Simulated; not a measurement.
**AsH2+ (triplet): one geometry, many settings at distance As1–H2 = 1.511 Å**

What do other methods and options give for AsH2+ (triplet) at this geometry, and how long do they take?

Program: an electronic-structure code, Gaussian basis. Level of theory: the settings change from run to run. These are calculated values, not measurements.

14 further runs of the same task are left out: 12 that didn't finish, 2 set aside as unsound or not needed.

## (1) The system

The geometry derives from a PBE0/def2-TZVP stationary point (not a proven minimum). One bond is set to the value named and the two fragments are kept rigid. No spin-orbit coupling is included. The filled d shell of As may be among the frozen orbitals whatever the setting's name suggests; the logs give the count.

3 atoms, charge 1, spin multiplicity 3.

Atoms are counted from 1 here; the program's logs count them from 0.

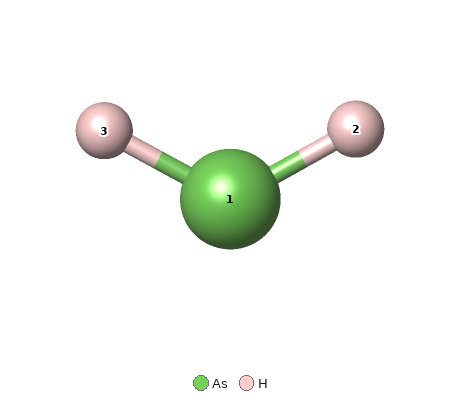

The structure; arsenic green, hydrogen pink; atoms are numbered from 1 in the order of the file.

## (2) MP2 on ROHF/cc-pVDZ

Input file in.yaml:

```yaml
crystal:
  periodic: [false, false, false]
  atoms:
    - {symbol: As, position_ang: [0.000000, -0.019098, 0.000000]}
    - {symbol: H, position_ang: [0.000000, 0.709797, -1.324011]}
    - {symbol: H, position_ang: [0.000000, 0.709797, 1.324011]}
basis:
  gaussian: {orbitals: cc-pVDZ}
total_charge: 1
magnetization: {spin_polarized: false, initial_magnetization: 2}
correlation: {method: mp2, electrons: all}
output: {forces: true}
```

Run with:

```bash
> dft run in.yaml --threads 1 --pin off --events-out ev --progress --plain --max-ram 2393MiB
```

The log of the run:

```text
Functional definition: HF
  name "HF"
  cite "Fock, Z. Phys. 61, 126 (1930) doi:10.1007/BF01340294"
  parent pbe
  exchange = exact_x
  correlation = 0
415 factors; integrals over basis functions are off by at most 1.2e-3 eV
mean field evaluation 1: about -60816.1692 eV, gradient 7.2e0 eV
mean field evaluation 2: about -60816.1713 eV, gradient 7.2e0 eV
mean field evaluation 4: about -60816.5798 eV, gradient 4.6e-1 eV
mean field evaluation 8: about -60816.5833 eV, gradient 2.3e-6 eV
mean field -60816.58329170 eV, -2234.9682130094 hartree, gradient 2.9e-6 eV, S^2 2.000000; 0 other end points of the search recorded, 0 dependent functions left out
mean field evaluation 16: about -60816.6564 eV, gradient 8.8e-2 eV
reference -60816.58329170 eV, -2234.9682130094 hartree; 18, 16 occupied and 19, 21 virtual orbitals, 415 factors
second order -2.75748303 eV of doubles, -0.05082747 eV of singles
the calculation of the forces begins
Total energy: -60819.39160220 eV, -2235.0714165167 hartree
Atom 0 at     0.000000    -0.019098     0.000000 Å, force    -0.000000     0.226215     0.000000 eV/Å
Atom 1 at     0.000000     0.709797    -1.324011 Å, force    -0.000000    -0.113108     0.225623 eV/Å
Atom 2 at     0.000000     0.709797     1.324011 Å, force     0.000000    -0.113108    -0.225623 eV/Å
Dipole moment:     0.000000     0.146207     0.000000 e Å
```

Wall time 2.3 s (1 thread of Intel Xeon at 2.50GHz, shared host).

## (3) BCCD(T) on UHF/cc-pVDZ

in.yaml, as its differences from that of step 2:

```diff
@@ -9,4 +9,4 @@
 total_charge: 1
-magnetization: {spin_polarized: false, initial_magnetization: 2}
-correlation: {method: mp2, electrons: all}
+magnetization: {spin_polarized: true, initial_magnetization: 2}
+correlation: {method: bccd_t, electrons: outside_noble_gas}
 output: {forces: true}
```

Same command.

The log of the run (excerpt; [...] marks lines left out):

```text
Functional definition: HF
  name "HF"
  cite "Fock, Z. Phys. 61, 126 (1930) doi:10.1007/BF01340294"
  parent pbe
[...]
415 factors; integrals over basis functions are off by at most 1.2e-3 eV
[...]
mean field -60816.65669075 eV, -2234.9709103747 hartree, gradient 4.9e-6 eV, S^2 2.005736; 0 other end points of the search recorded, 0 dependent functions left out
14 core orbitals not correlated: weight in the atoms' cores, before any rotation towards them, 1.000 or more for the frozen orbitals, at most 0.000 for the correlated occupied ones
reference -60816.65669075 eV, -2234.9709103747 hartree; 4, 2 occupied and 19, 21 virtual orbitals, 415 factors
second order -2.01778162 eV of doubles, -0.00000000 eV of singles
cycle   1  -2.43324887 eV  change   -4.2e-1 eV  update   4.9e-2
[...]
cycle  10  -2.59655464 eV  change   -1.4e-6 eV  update   1.4e-6
perturbative correction -0.05490511 eV, -0.0020177254 hartree
[...]
Total energy: -60819.30815050 eV, -2235.0683497232 hartree
Atom 0 at     0.000000    -0.019098     0.000000 Å, force     0.000000    -0.029034    -0.000000 eV/Å
Atom 1 at     0.000000     0.709797    -1.324011 Å, force     0.000000     0.014517     0.000444 eV/Å
Atom 2 at     0.000000     0.709797     1.324011 Å, force     0.000000     0.014517    -0.000444 eV/Å
Dipole moment:    -0.000000     0.142461    -0.000000 e Å
```

It took 3.7 s on 1 thread of Intel Xeon at 2.50GHz, shared host.

From the report: ⟨S²⟩ of the determinant 2.006 (pure triplet: 2.00); correlation -2.6515 eV; largest double amplitude 0.05.

## (4) CISDTQ/STO-3G

Input file in.yaml:

```yaml
crystal:
  periodic: [false, false, false]
  atoms:
    - {symbol: As, position_ang: [0.000000, -0.019098, 0.000000]}
    - {symbol: H, position_ang: [0.000000, 0.709797, -1.324011]}
    - {symbol: H, position_ang: [0.000000, 0.709797, 1.324011]}
basis:
  gaussian: {orbitals: STO-3G}
total_charge: 1
magnetization: {spin_polarized: false, initial_magnetization: 2}
correlation: {active_space: {ras: {orbitals: [7, 2, 2], electrons: 16, max_holes: 4, max_particles: 4}, fixed_orbitals: true}}
scf: {lower_state_search: off}
```

Launched as before.

The log of the run:

```text
Functional definition: HF
  name "HF"
  cite "Fock, Z. Phys. 61, 126 (1930) doi:10.1007/BF01340294"
  parent pbe
  exchange = exact_x
  correlation = 0
these checks for a lower state are left out or cut short: stability, starts, cluster_reference, orbital_swaps, neighbouring_geometries, increment
199 factors; integrals over basis functions are off by at most 1.1e-5 eV
mean field evaluation 1: about -60141.2154 eV, gradient 3.9e0 eV
mean field evaluation 2: about -60141.2167 eV, gradient 3.9e0 eV
mean field evaluation 4: about -60141.4261 eV, gradient 1.4e-1 eV
mean field evaluation 8: about -60141.4262 eV, gradient 1.2e-6 eV
mean field -60141.42623098 eV, -2210.1566486658 hartree, gradient 1.2e-6 eV, S^2 2.000000; 0 other end points of the search recorded, 0 dependent functions left out
reference -60141.42623098 eV, -2210.1566486658 hartree; 18, 16 occupied and 2, 4 virtual orbitals, 199 factors
state -60142.47930912 eV, -2210.1953485737 hartree
Total energy: -60142.47930912 eV, -2210.1953485737 hartree
Checks for a lower state left out: stability, starts, cluster_reference, orbital_swaps, neighbouring_geometries, increment
```

It took 0.98 s on 1 thread of Intel Xeon at 2.50GHz, shared host.

From the report: 5,040 determinants.

## (5) CCSDT on UHF/STO-3G

Input file in.yaml:

```yaml
crystal:
  periodic: [false, false, false]
  atoms:
    - {symbol: As, position_ang: [0.000000, -0.019098, 0.000000]}
    - {symbol: H, position_ang: [0.000000, 0.709797, -1.324011]}
    - {symbol: H, position_ang: [0.000000, 0.709797, 1.324011]}
basis:
  gaussian: {orbitals: STO-3G, fitting: {mean_field: def2-universal-jkfit}}
total_charge: 1
magnetization: {spin_polarized: true, initial_magnetization: 2}
correlation: {method: ccsdt, electrons: valence}
accuracy: high
```

Launched as before.

The log of the run (excerpt; [...] marks lines left out):

```text
Functional definition: HF
  name "HF"
  cite "Fock, Z. Phys. 61, 126 (1930) doi:10.1007/BF01340294"
  parent pbe
[...]
302 factors; integrals over basis functions are off by at most 1.7e-2 eV
[...]
mean field -60141.46471876 eV, -2210.1580630654 hartree, gradient 2.2e-8 eV, S^2 2.006596; 0 other end points of the search recorded, 0 dependent functions left out
9 core orbitals not correlated: weight in the atoms' cores, before any rotation towards them, 1.000 or more for the frozen orbitals, at most 0.000 for the correlated occupied ones
reference -60141.46471876 eV, -2210.1580630654 hartree; 9, 7 occupied and 2, 4 virtual orbitals, 302 factors
second order -0.62148635 eV of doubles, -0.00000000 eV of singles
cycle   1  -0.85046548 eV  change   -2.3e-1 eV  update   4.4e-2
[...]
cycle  20  -1.01924263 eV  change   4.6e-10 eV  update   1.2e-9
Total energy: -60142.48396139 eV, -2210.1955195412 hartree
```

Wall time 2.4 s (1 thread of Intel Xeon at 2.50GHz, shared host).

From the report: ⟨S²⟩ of the determinant 2.007 (pure triplet: 2.00); correlation -1.0192 eV; T1 0.003; largest double amplitude 0.07.

## (6) CASSCF(2,4)/def2-mTZVP

Input file in.yaml:

```yaml
crystal:
  periodic: [false, false, false]
  atoms:
    - {symbol: As, position_ang: [0.000000, -0.019098, 0.000000]}
    - {symbol: H, position_ang: [0.000000, 0.709797, -1.324011]}
    - {symbol: H, position_ang: [0.000000, 0.709797, 1.324011]}
basis:
  gaussian: {orbitals: def2-mTZVP}
total_charge: 1
magnetization: {spin_polarized: false, initial_magnetization: 2}
hamiltonian: {pseudopotentials: {relativity: scalar}}
correlation: {active_space: {window: {electrons: 2, orbitals: 4}}}
```

Launched as before.

The log of the run:

```text
Functional definition: HF
  name "HF"
  cite "Fock, Z. Phys. 61, 126 (1930) doi:10.1007/BF01340294"
  parent pbe
  exchange = exact_x
  correlation = 0
447 factors; integrals over basis functions are off by at most 4.5e-4 eV
mean field evaluation 1: about -61346.2581 eV, gradient 8.8e0 eV
mean field evaluation 2: about -61346.2581 eV, gradient 8.8e0 eV
mean field evaluation 4: about -61346.6927 eV, gradient 1.3e0 eV
mean field evaluation 8: about -61346.7057 eV, gradient 2.2e-3 eV
mean field -61346.70567370 eV, -2254.4498512179 hartree, gradient 1.6e-6 eV, S^2 2.000000; 0 other end points of the search recorded, 0 dependent functions left out
reference -61346.70567370 eV, -2254.4498512179 hartree; 18, 16 occupied and 24, 26 virtual orbitals, 447 factors
state -61346.79808132 eV, -2254.4532471355 hartree
Total energy: -61346.79808132 eV, -2254.4532471355 hartree
Relativity: scalar
```

Wall time 2 s (1 thread of Intel Xeon at 2.50GHz, shared host).

From the report: 16 determinants; active occupations 1.00, 1.00, 0.00, 0.00.

## (7) MRCISD+Q(2,5)/cc-pVDZ

Input file in.yaml:

```yaml
crystal:
  periodic: [false, false, false]
  atoms:
    - {symbol: As, position_ang: [0.000000, -0.019098, 0.000000]}
    - {symbol: H, position_ang: [0.000000, 0.709797, -1.324011]}
    - {symbol: H, position_ang: [0.000000, 0.709797, 1.324011]}
basis:
  gaussian: {orbitals: cc-pVDZ, fitting: {mean_field: def2-universal-jkfit}}
total_charge: 1
magnetization: {spin_polarized: false, initial_magnetization: 2}
correlation: {method: fic_mrcisd_q, electrons: outside_noble_gas, active_space: {window: {electrons: 2, orbitals: 5}}}
```

Launched as before.

The log of the run (excerpt; [...] marks lines left out):

```text
Functional definition: HF
  name "HF"
  cite "Fock, Z. Phys. 61, 126 (1930) doi:10.1007/BF01340294"
  parent pbe
[...]
302 factors; integrals over basis functions are off by at most 3.8e-1 eV
[...]
mean field -60816.58208439 eV, -2234.9681686415 hartree, gradient 2.0e-6 eV, S^2 2.000000; 0 other end points of the search recorded, 0 dependent functions left out
reference -60816.58208439 eV, -2234.9681686415 hartree; 18, 16 occupied and 19, 21 virtual orbitals, 302 factors
state -60816.67746102 eV, -2234.9716736679 hartree
contracted CI cycle   1: correlation 0.00000000 eV, 0.0000000000 hartree, residual 1.14e1 eV
contracted CI cycle   2: correlation -2.40086788 eV, -0.0882302672 hartree, residual 1.96e0 eV
contracted CI cycle   3: correlation -2.49200738 eV, -0.0915795821 hartree, residual 5.69e-1 eV
contracted CI cycle   4: correlation -2.49943700 eV, -0.0918526158 hartree, residual 1.63e-1 eV
contracted CI cycle   5: correlation -2.50003189 eV, -0.0918744775 hartree, residual 5.65e-2 eV
contracted CI cycle   6: correlation -2.50010914 eV, -0.0918773164 hartree, residual 2.22e-2 eV
contracted CI cycle   7: correlation -2.50011803 eV, -0.0918776430 hartree, residual 5.45e-3 eV
contracted CI cycle   8: correlation -2.50011857 eV, -0.0918776628 hartree, residual 1.18e-3 eV
contracted CI cycle   9: correlation -2.50011860 eV, -0.0918776638 hartree, residual 2.77e-4 eV
state -60816.67746102 eV, -2234.9716736679 hartree; corrected -60819.32577455 eV, -2235.0689973950 hartree
WARN: 1 active orbitals are nearly empty or full. The corrections depend on them more than the energy does, and are more stable in an active space without them
Total energy: -60819.32577455 eV, -2235.0689973950 hartree
```

It took 3.2 s on 1 thread of Intel Xeon at 2.50GHz, shared host.

From the report: 8 determinants; active occupations 1.00, 1.00, 0.00, 0.00, 0.00. The report marks this result as in doubt.

## (8) CCSDT on ROHF/6-31G

Input file in.yaml:

```yaml
crystal:
  periodic: [false, false, false]
  atoms:
    - {symbol: As, position_ang: [0.000000, -0.019098, 0.000000]}
    - {symbol: H, position_ang: [0.000000, 0.709797, -1.324011]}
    - {symbol: H, position_ang: [0.000000, 0.709797, 1.324011]}
basis:
  gaussian: {orbitals: 6-31G, fitting: {mean_field: def2-universal-jkfit}}
total_charge: 1
magnetization: {spin_polarized: false, initial_magnetization: 2}
correlation: {method: ccsdt, electrons: outside_noble_gas}
scf: {lower_state_search: off}
```

The command is unchanged.

The log of the run (excerpt; [...] marks lines left out):

```text
Functional definition: HF
  name "HF"
  cite "Fock, Z. Phys. 61, 126 (1930) doi:10.1007/BF01340294"
  parent pbe
[...]
302 factors; integrals over basis functions are off by at most 7.8e-2 eV
[...]
mean field -60807.64855357 eV, -2234.6398674392 hartree, gradient 5.0e-7 eV, S^2 2.000000; 0 other end points of the search recorded, 0 dependent functions left out
14 core orbitals not correlated: weight in the atoms' cores, before any rotation towards them, 0.999 or more for the frozen orbitals, at most 0.000 for the correlated occupied ones
reference -60807.64855357 eV, -2234.6398674392 hartree; 4, 2 occupied and 15, 17 virtual orbitals, 302 factors
second order -1.03275672 eV of doubles, -0.01950645 eV of singles
cycle   1  -1.32669811 eV  change   -2.7e-1 eV  update   4.7e-2
[...]
cycle  12  -1.50856742 eV  change    4.5e-7 eV  update   2.7e-7
Total energy: -60809.15712099 eV, -2234.6953062693 hartree
Checks for a lower state left out: stability, starts, cluster_reference, orbital_swaps, neighbouring_geometries, increment
```

Wall time 1.9 s (1 thread of Intel Xeon at 2.50GHz, shared host).

From the report: correlation -1.5086 eV; T1 0.013; largest double amplitude 0.07.

## (9) CISD/cc-pVDZ

Input file in.yaml:

```yaml
crystal:
  periodic: [false, false, false]
  atoms:
    - {symbol: As, position_ang: [0.000000, -0.019098, 0.000000]}
    - {symbol: H, position_ang: [0.000000, 0.709797, -1.324011]}
    - {symbol: H, position_ang: [0.000000, 0.709797, 1.324011]}
basis:
  gaussian: {orbitals: cc-pVDZ}
total_charge: 1
magnetization: {spin_polarized: false, initial_magnetization: 2}
correlation: {active_space: {ras: {orbitals: [7, 2, 19], electrons: 16, max_holes: 2, max_particles: 2}, fixed_orbitals: true}}
accuracy: high
```

Same command.

The log of the run:

```text
Functional definition: HF
  name "HF"
  cite "Fock, Z. Phys. 61, 126 (1930) doi:10.1007/BF01340294"
  parent pbe
  exchange = exact_x
  correlation = 0
715 factors; integrals over basis functions are off by at most 4.5e-9 eV
mean field evaluation 1: about -60816.1651 eV, gradient 7.2e0 eV
mean field evaluation 2: about -60816.1707 eV, gradient 7.2e0 eV
mean field evaluation 4: about -60816.5801 eV, gradient 4.6e-1 eV
mean field evaluation 8: about -60816.5833 eV, gradient 2.6e-4 eV
mean field -60816.58333904 eV, -2234.9682147489 hartree, gradient 2.1e-8 eV, S^2 2.000000; 0 other end points of the search recorded, 0 dependent functions left out
reference -60816.58333904 eV, -2234.9682147489 hartree; 18, 16 occupied and 19, 21 virtual orbitals, 715 factors
state -60819.60786744 eV, -2235.0793641176 hartree
Total energy: -60819.60786744 eV, -2235.0793641176 hartree
```

Wall time 8.5 s (1 thread of Intel Xeon at 2.50GHz, shared host).

From the report: 38,568 determinants.

## (10) BCCD on UHF/cc-pVDZ

Input file in.yaml:

```yaml
crystal:
  periodic: [false, false, false]
  atoms:
    - {symbol: As, position_ang: [0.000000, -0.019098, 0.000000]}
    - {symbol: H, position_ang: [0.000000, 0.709797, -1.324011]}
    - {symbol: H, position_ang: [0.000000, 0.709797, 1.324011]}
basis:
  gaussian: {orbitals: cc-pVDZ}
total_charge: 1
magnetization: {spin_polarized: true, initial_magnetization: 2}
correlation: {method: bccd, electrons: valence, diis_vectors: 12}
```

The command is unchanged.

The log of the run (excerpt; [...] marks lines left out):

```text
Functional definition: HF
  name "HF"
  cite "Fock, Z. Phys. 61, 126 (1930) doi:10.1007/BF01340294"
  parent pbe
[...]
415 factors; integrals over basis functions are off by at most 1.2e-3 eV
[...]
mean field -60816.65669075 eV, -2234.9709103747 hartree, gradient 4.9e-6 eV, S^2 2.005736; 0 other end points of the search recorded, 0 dependent functions left out
9 core orbitals not correlated: weight in the atoms' cores, before any rotation towards them, 1.000 or more for the frozen orbitals, at most 0.000 for the correlated occupied ones
reference -60816.65669075 eV, -2234.9709103747 hartree; 9, 7 occupied and 19, 21 virtual orbitals, 415 factors
second order -2.46574691 eV of doubles, -0.00000000 eV of singles
cycle   1  -2.86009195 eV  change   -3.9e-1 eV  update   5.0e-2
[...]
cycle   8  -3.02907966 eV  change    2.4e-6 eV  update   1.3e-5
Total energy: -60819.68577041 eV, -2235.0822269988 hartree
```

Run time: 2.1 s. Hardware: 1 thread of Intel Xeon at 2.50GHz, shared host.

From the report: ⟨S²⟩ of the determinant 2.006 (pure triplet: 2.00); correlation -3.0291 eV; largest double amplitude 0.05.

## (11) All runs side by side

Where basis and cores are those of an earlier FCI/cc-pVDZ run (-60819.3142 eV), and the state is the same kind, the miss against it is given. † marks a result that the program doubts.

```csv
level,correlated,functions,energy (eV),from FCI (meV),time
MP2 on ROHF/cc-pVDZ,all,37,-60819.3916,,2.3 s
BCCD(T) on UHF/cc-pVDZ,outside noble gas,37,-60819.3082,6.0,3.7 s
CISDTQ/STO-3G,valence,20,-60142.4793,,0.98 s
CCSDT on UHF/STO-3G,valence,20,-60142.4840,,2.4 s
"CASSCF(2,4)/def2-mTZVP (relativity set)",,42,-61346.7981,,2 s
"MRCISD+Q(2,5)/cc-pVDZ †",outside noble gas,37,-60819.3258,-11.6,3.2 s
CCSDT on ROHF/6-31G,outside noble gas,33,-60809.1571,,1.9 s
CISD/cc-pVDZ,valence,37,-60819.6079,,8.5 s
BCCD on UHF/cc-pVDZ,valence,37,-60819.6858,,2.1 s
```

## (12) Summary of results

| quantity | value |
| --- | --- |
| runs | 9 |
| quickest | CISDTQ/STO-3G, 0.98 s |
| slowest | CISD/cc-pVDZ, 8.5 s |

Total energies in different bases, with other cores or another treatment of relativity can't be set against each other. CISD/cc-pVDZ took 9 times as long as CISDTQ/STO-3G; the jobs differ in more than the method. Among the correlated runs with a miss given, it spans -12 to +6 meV.
